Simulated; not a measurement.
**Run report: CrB4, single-point calculation**

System: CrB4 (5 atoms in the cell).
Method: DFT, PBE, plane waves, PAW, spin-polarised.

The structure derives from an entry of the Crystallography Open Database. Figures and captions count atoms from 1; the log counts them from 0 in places.

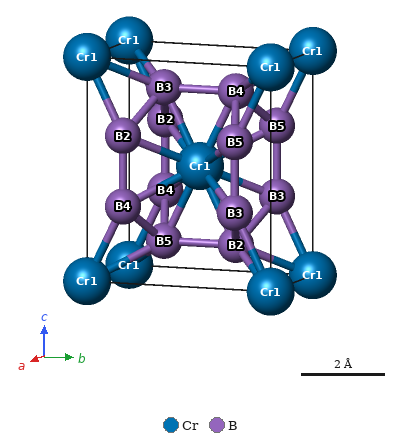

Figure 1. The input geometry (ball-and-stick view of the cell 2 times as large as that of the calculation, set on its symmetry axes, seen slightly off an axis; atoms are numbered from 1 in the order of the input). An atom can appear more than once, as a periodic image. Near neighbours in the periodic cell (some may lie outside the picture): Cr has 12 B at 2.10 to 2.21 Å; B has 4 B at 1.73 to 1.86 Å and 3 Cr at 2.10 to 2.21 Å.

**The input**
```yaml
crystal:
  lattice:
    - [-1.429720104638, 2.380395751848, 2.747274975709]
    - [1.429720104638, -2.380395751848, 2.747274975709]
    - [1.429720104638, 2.380395751848, -2.747274975709]
  atoms:
    - { symbol: Cr, position: [-3.162321976009e-20, -3.162321976009e-20, 3.082400150922e-37], spin: 2.0 }
    - { symbol: B, position: [0.8533850911527, 0.657769301761, 0.1956157893917] }
    - { symbol: B, position: [0.1466149088473, 0.342230698239, 0.8043842106083] }
    - { symbol: B, position: [0.5378464876307, 0.342230698239, 0.1956157893917] }
    - { symbol: B, position: [0.4621535123693, 0.657769301761, 0.8043842106083] }
basis:
  ecutwfc: 420
  ecutrho_ratio: 4
kpoints:
  mp_grid: { grid: [10, 10, 10] }
hamiltonian:
  xc: pbe
scf:
  occupations: { method: gaussian, width: 0.05 }
  convergence: { dr2_threshold: 1.0e-06 }
output:
  forces: true
  stress: true
magnetization:
  spin_polarized: true
```

Machine: 4 threads of Arm Neoverse V2, 24 GiB of memory available, shared host.

Command:
```bash
dft run input.yaml --threads 4 --pin off --max-ram 8192MiB --backend cpu --events-out ev --progress --plain --runs-dir out
```

**Log**
```
Warning: scf.convergence.dr2_threshold = 1e-6 eV is looser than this run's default, which is 1e-7 eV or tighter. The error in the forces grows as the threshold's square root, so leave the key out unless less accurate forces are enough
Warning: output.stress: scf.convergence.dr2_threshold = 1e-6 eV is looser than the 5e-10 eV advised for a printed stress (1e-10 eV for each atom of the cell: 5). What an SCF threshold leaves in a stress goes as its square root, and in the free energy as the threshold itself, and one threshold admits the most on a small cell: of the crystals measured, under no hybrid functional and no lock of the moments, on runs that ended without the residual-converged pass, on stresses that held no estimate of that error, the worst erred by over 100 MPa in a component at 1e-7 eV an atom and by under 5 at 1e-10. Set scf.convergence.dr2_threshold to 5e-10 eV or tighter. The threshold is an SCF's pass mark: one that does not reach it within its budget of iterations ends unconverged, or closes short of it on a stop that the run arms, and scf.convergence.dr2_threshold's page says what that costs each kind of run
Engine: dft, aarch64-unknown-linux-gnu
Pseudopotentials: kind: paw
Pseudopotential: Cr, paw, valence charge 14, recommended cutoff 420 eV (normal), Cr.paw
Pseudopotential: B, paw, valence charge 3, recommended cutoff 420 eV (normal), B.paw
Functional definition: PBE
  parameter kappa = 0.804
  parameter beta = 0.06672455060314922
  exchange = pbe_x(kappa = kappa, mu = beta*pi^2/3)
  correlation = pbe_c(beta = beta)
Crystal: 5 atoms, lattice volume = 37.399 Å³
Basis set: ecut = 420 eV, 743 PW (Γ), exchange–correlation on 54×54×54 points (8 copies of the dense FFT grid, shifted against one another)
Bands: 19, of which v1, the nominal top of the filled ones, is band 13 counted from 1 (12 counted from 0)
Symmetry: 8 space group operations
Space group: Immm (ITA 71), of the structure as read, at distance tolerance 3.3e-5 Å
Magnetic group: BNS 71.533 (UNI 631), of the structure as read, at distance tolerance 3.3e-5 Å
k-points: 171 of 1000
Non-local potential: Cr, projectors of the file, l = 0: 3, l = 1: 2, l = 2: 3, l = 3: 1
Non-local potential: B, projectors of the file, l = 0: 2, l = 1: 2, l = 2: 1
PAW form: soft (Blöchl's): semilocal exchange-correlation on the pseudo side does not see the compensation charge
PAW one-centre angular grid: Cr, 590 points (default); XC on 64 Gauss nodes
PAW one-centre angular grid: B, 110 points (default); XC on 64 Gauss nodes
Initial density: superposition of atomic densities (chi_scale 0.1, normalization cell)
Starting moments: Σ|m| = 2 μB on 1 of 5 sites
Initial wavefunctions: pseudopotential atomic-orbital guess
Functional: x = pbe(κ = 0.804, μ = 0.2195149727645171), c = pbe(β = 0.06672455060314922)
SCF iter   1: F=—  HF=-4009.403825 eV  |F-HF|=—  |Δ(HF+E_count)|=         —  Δρ=1.95e-1 (↑1.95e-1 ↓6.22e-2)  dr2=2.58e1  dr2_m=2.24e0  M=0.044 μB ∫|m|=0.284 μB  β_m=0.30  ethr=3.10e-3  ⟨swp⟩=6.0  Hψ=29491  notcnv=0
Mixer restart at iter 1: flushing history
preconditioner: auto → Kerker (q_TF=auto, 2.568 Å⁻¹)  [metal: Δε(μ)=0.003 eV  Ē_g=10.382 eV  σ=0.050 eV  W_gap=0.03  n_scr=14 (ndim 8)  ℏωp=25.8 eV  f_vac=0.000  D(μ)=0.68/eV (n_scr^D=4)]
spin=Collinear: Kerker preconditioning applied to the charge; magnetization (m = ρ↑ − ρ↓) channel mixes plain (no charge-response kernel on spin).
SCF iter   2: F=—  HF=-4004.418032 eV  |F-HF|=—  |Δ(HF+E_count)|=    4.99e0  Δρ=1.03e-1 (↑1.03e-1 ↓3.97e-2)  dr2=5.37e0  dr2_m=1.18e0  M=0.041 μB ∫|m|=0.198 μB  β_m=0.43  ethr=3.10e-3  ⟨swp⟩=3.0  Hψ=16586  notcnv=0  defer=624
SCF iter   3: F=—  HF=-4002.494976 eV  |F-HF|=—  |Δ(HF+E_count)|=    1.92e0  Δρ=3.82e-2 (↑2.20e-2 ↓3.82e-2)  dr2=3.42e-1  dr2_m=2.01e-1  M=0.031 μB ∫|m|=0.129 μB  β_m=0.71  ethr=3.10e-3  ⟨swp⟩=3.0  Hψ=14673  notcnv=0  defer=638
SCF iter   4: F=—  HF=-4002.935371 eV  |F-HF|=—  |Δ(HF+E_count)|=   4.40e-1  Δρ=8.49e-3 (↑4.44e-3 ↓8.49e-3)  dr2=7.06e-2  dr2_m=7.43e-3  M=0.009 μB ∫|m|=0.050 μB  β_m=0.85  ethr=1.32e-3  ⟨swp⟩=2.2  Hψ=14771  notcnv=0  defer=637
SCF iter   5: F=—  HF=-4002.957717 eV  |F-HF|=—  |Δ(HF+E_count)|=   2.23e-2  Δρ=6.33e-3 (↑6.33e-3 ↓5.64e-3)  dr2=6.31e-2  dr2_m=5.56e-5  M=0.000 μB ∫|m|=0.002 μB  β_m=0.78  ethr=2.72e-4  ⟨swp⟩=2.5  Hψ=11694  notcnv=0  defer=637
SCF iter   6: F=—  HF=-4002.934252 eV  |F-HF|=—  |Δ(HF+E_count)|=   2.35e-2  Δρ=4.06e-3 (↑3.88e-3 ↓4.06e-3)  dr2=2.21e-2  dr2_m=3.37e-6  M=0.000 μB ∫|m|=0.001 μB  β_m=0.89  ethr=2.43e-4  ⟨swp⟩=2.1  Hψ=12002  notcnv=0  defer=637
SCF iter   7: F=—  HF=-4002.940392 eV  |F-HF|=—  |Δ(HF+E_count)|=   6.14e-3  Δρ=8.22e-4 (↑8.22e-4 ↓5.56e-4)  dr2=6.32e-4  dr2_m=1.27e-5  M=0.000 μB ∫|m|=0.001 μB  β_m=0.94  ethr=8.50e-5  ⟨swp⟩=2.2  Hψ=11514  notcnv=0  defer=637
SCF iter   8: F=—  HF=-4002.940848 eV  |F-HF|=—  |Δ(HF+E_count)|=   4.56e-4  Δρ=2.25e-4 (↑2.25e-4 ↓1.68e-4)  dr2=6.12e-5  dr2_m=6.43e-7  M=0.000 μB ∫|m|=0.000 μB  β_m=0.97  ethr=2.43e-6  ⟨swp⟩=2.8  Hψ=10433  notcnv=0  defer=637
SCF iter   9: F=—  HF=-4002.940883 eV  |F-HF|=—  |Δ(HF+E_count)|=   3.46e-5  Δρ=4.78e-5 (↑4.78e-5 ↓4.49e-5)  dr2=2.99e-6  dr2_m=2.08e-9  M=0.000 μB ∫|m|=0.000 μB  β_m=0.99  ethr=2.36e-7  ⟨swp⟩=2.0  Hψ=9360  notcnv=0  defer=637
SCF iter  10: F=—  HF=-4002.940883 eV  |F-HF|=—  |Δ(HF+E_count)|=   2.29e-7  Δρ=1.28e-5 (↑1.28e-5 ↓1.09e-5)  dr2=2.92e-7  dr2_m=3.69e-10  M=-0.000 μB ∫|m|=0.000 μB  β_m=0.99  ethr=1.15e-8  ⟨swp⟩=2.3  Hψ=10528  notcnv=0  defer=637
SCF iter  11: F=—  HF=-4002.940883 eV  |F-HF|=—  |Δ(HF+E_count)|=   1.32e-8  Δρ=1.78e-6 (↑1.78e-6 ↓1.02e-6)  dr2=2.67e-9  dr2_m=1.87e-10  M=-0.000 μB ∫|m|=0.000 μB  β_m=1.00  ethr=1.12e-9  ⟨swp⟩=2.4  Hψ=8439  notcnv=0  defer=637
SCF iter  12: F=-4002.940883 eV  HF=-4002.940883 eV  |F-HF|=8.83e-9  |Δ(HF+E_count)|=   1.56e-9  Δρ=2.30e-6 (↑2.13e-6 ↓2.30e-6)  dr2=9.52e-9  dr2_m=2.97e-12  M=-0.000 μB ∫|m|=0.000 μB  ethr=1.03e-11  ⟨swp⟩=7.2  Hψ=27856  notcnv=0
SCF 1 converged in 12 iterations: F = -4002.940883 eV  dr2 = 9.52e-9
  greatest PAW one-centre occupation: 1.000 electrons in one spin orbital (limit 2), on the Cr atom at site 0 (counted from 0), in its partial waves of l = 0
```

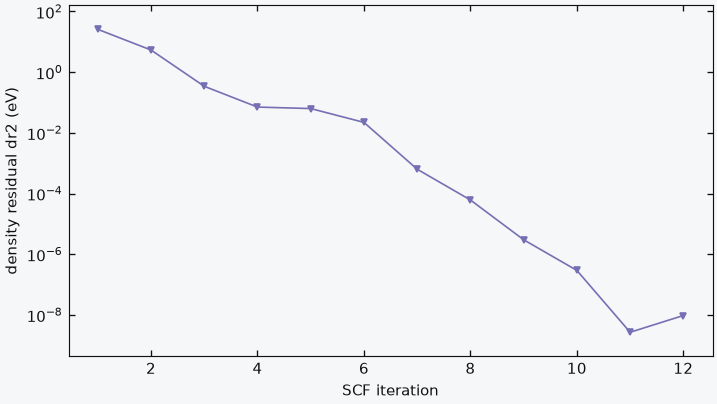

Figure 2. Convergence of the self-consistent field: density residual dr2 against the SCF iteration. The residual comes down, with one marked jump up, by a factor of about 4, at step 12.

```
WARN: the starting moments were not kept: the SCF closed with an absolute magnetisation of 2.9e-6 μB, where they sum to 2 μB in size (1 site). That is at most 0.1 of that sum. Measured as dr2_m measures the in/out step, that magnetisation stands 4.3e-12 eV from none, at or under the dr2_threshold of 1.0e-6 eV: it is no larger than a step whose dr2_m would equal this threshold. The system may hold no moment; this SCF shows only that its start led to no more than that. To try another start: raise the starting moments (crystal.atoms[].spin, magnetization.per_species, magnetization.initial_magnetization, or on a non-collinear deck that types none of these the spinor_matrix: blocks that start its atoms; where the total moment is fixed, keep their sum and leave initial_magnetization as it is; typed ones take the place of any that the run laid by itself, positive ones on a crystal's lanthanoids without a Hubbard term where scf.initial_density.shell_occupations: [] is typed) or, if the notice of its spin-set hold's release reads "site moments contracting" or "site moments show no strong build", lengthen the hold (scf.mixing.spin_hold: { on: { confirm: 4 } }). Each may lead to a state that holds a moment. A second SCF, from the converged charge density, with the starting moments and any scf.initial_density.shell_occupations laid on it anew, would have followed, and was not run: the deck does not ask for one (magnetization.retry_lost_moments is false, the default). To let it run, set magnetization.retry_lost_moments: true and run the deck again, where that key's refused combinations let it; where memory then withholds it, that run's warning says so.
SCF converged after 12 iterations
Magnetization: -0.0000 μB (13.0000 up, 13.0000 down)
Absolute magnetization: 0.0000 μB (∫|ρ↑−ρ↓|, with the PAW one-centre terms)
Spin contamination: 0.0000 ħ² per cell (⟨S²⟩ above its minimum at these occupations)
Per-site moments (μB) at R_I (Å): [(-1.6468063328811537e-6, 0.8655830194967864), (1.3780603458296092e-7, 0.7151688301940774), (1.3780603459083529e-7, 0.7151688301940773), (1.378060346898279e-7, 0.7151688301940774), (1.3780603470632344e-7, 0.7151688301940773)]
Free energy (F): -4002.940883 eV
Harris-Foulkes:  -4002.940883 eV  (|F-HF|=8.83e-9)
Internal energy: -4002.940254 eV  (E = F + TS)
E sigma→0 (E₀):  -4002.940569 eV
Entropy (-TS):   -0.000629 eV (-0.126 meV/atom)
Fermi energy:    13.613688 eV
--- Per-component energies (eV) ---
  E_band       = -146.491743
  E_kinetic    = 541.894433
  E_local      = -1801.962702  (includes V_loc(G=0)·N_el)
  E_nonlocal   = 123.543347
  E_hartree    = 787.297310
  E_xc         = -270.780079
  E_vxc        = -334.328382  (∫ρ·V_xc dr)
  E_paw        = -1509.407291  (= ΣΔE_a)
  E_vpaw       = -250.238635  (= ΣTr[D̂ρ^β])
  E_aug_tail   = 0.000354  (compensation charges beyond the density's cutoff)
  E_ewald      = -1873.525627
  E_smearing   = -0.000629  (= −TS)
  E_closure    = -0.000000  (closes the sum)
  Σ components = -4002.940883   (vs F -4002.940883, Δ=0.00e0)
--- Forces (eV/Å), atoms counted from 1 ---
  atom   1  Cr     0.00000000     0.00000000     0.00000000
  atom   2  B      0.00000000    -0.00268586     0.00612942
  atom   3  B      0.00000000     0.00268586    -0.00612942
  atom   4  B      0.00000000    -0.00268586    -0.00612942
  atom   5  B      0.00000000     0.00268586     0.00612942
  max |Σ_I F_I| component: 0.00e0 eV/Å
--- Stress (GPa, compression-positive) ---
       -2.117944       0.000000       0.000000
        0.000000      -2.273835       0.000000
        0.000000       0.000000      -2.199172
  P = ⅓ Tr σ = -2.1970 GPa (-21.970 kbar)
```

**Results in brief**

```tsv
quantity	value
outcome	converged
space group (tolerance 0.01 Å)	Immm (71)
electrons treated	26
free energy	−4002.9409 eV
Fermi energy	13.614 eV
net moment of the cell	0.00 μB
integrated absolute moment	0.00 μB
pressure	−2.20 GPa
largest force (length of the vector)	0.007 eV/Å
wall time	5.8 s (CPU time 22 s)
peak memory	0.48 GiB
```

**Remarks**

Settings chosen away from the usual ones: scf.convergence.dr2_threshold = 1e-06. The program warns: the SCF threshold is loose for the printed forces; some starting moments were not kept; the SCF threshold is looser than advised for the printed stress.
